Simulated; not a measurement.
# KF: reading a Seebeck plot

Carobbiite (KF), cubic, space group Fm3̄m (No. 225), with a = 5.415 Å. Bands from Quantum ESPRESSO (PBE, 22 × 22 × 22 k-points) were interpolated to a fine mesh. The curves assume rigid bands and one relaxation time τ for all carriers. The cell was relaxed with the same functional.

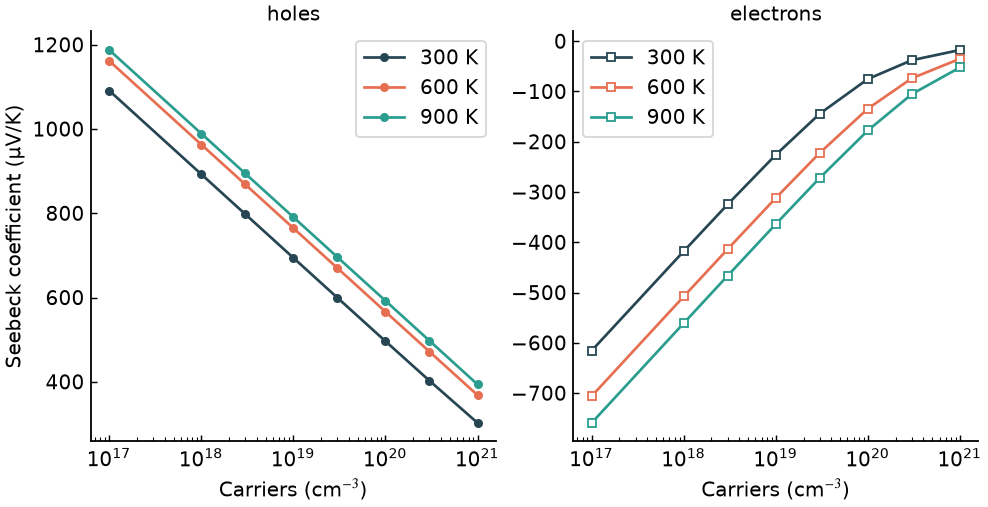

**Which carriers give the larger |S| at 300 K and 10²⁰ cm⁻³?** Holes: 496 µV/K against 75 µV/K.

**What is S of electrons at 10¹⁹ cm⁻³ and 300 K?** About −226 µV/K.

**What does heating to 900 K do to it?** |S| rises to 364 µV/K.

**Why does |S| fall with doping?** More carriers bring the Fermi level closer to the band of the electrons or into it, so that each carries less energy relative to the Fermi level.

A crystal with so wide a gap can hardly be doped like this; the curves show what its bands alone would give.

Unless a measurement is named, the values are calculated.

Measured cost of this study's runs, whether or not they are used above (Quantum ESPRESSO's pw.x, PBE, KF, 2 atoms, cutoff 84 Ry), all on 4 MPI ranks of Arm Neoverse V1, shared host:

| run | k-mesh | dense mesh | runs | wall time |
| --- | --- | --- | --- | --- |
| SCF | 6×6×6 | – | 2 | 4.2 to 4.9 s each |
| cell relaxation | 6×6×6 | – | 1 | 27 s |
| states at fixed density | 22×22×22 | 22×22×22 | 1 | 77 s |
| bands at fixed density | – | – | 2 | 12 to 40 s each |

Each time is that of one step. Some steps read the files of earlier runs, which need not all be listed here.

[This study's Quantum ESPRESSO runs used version 7.5.]
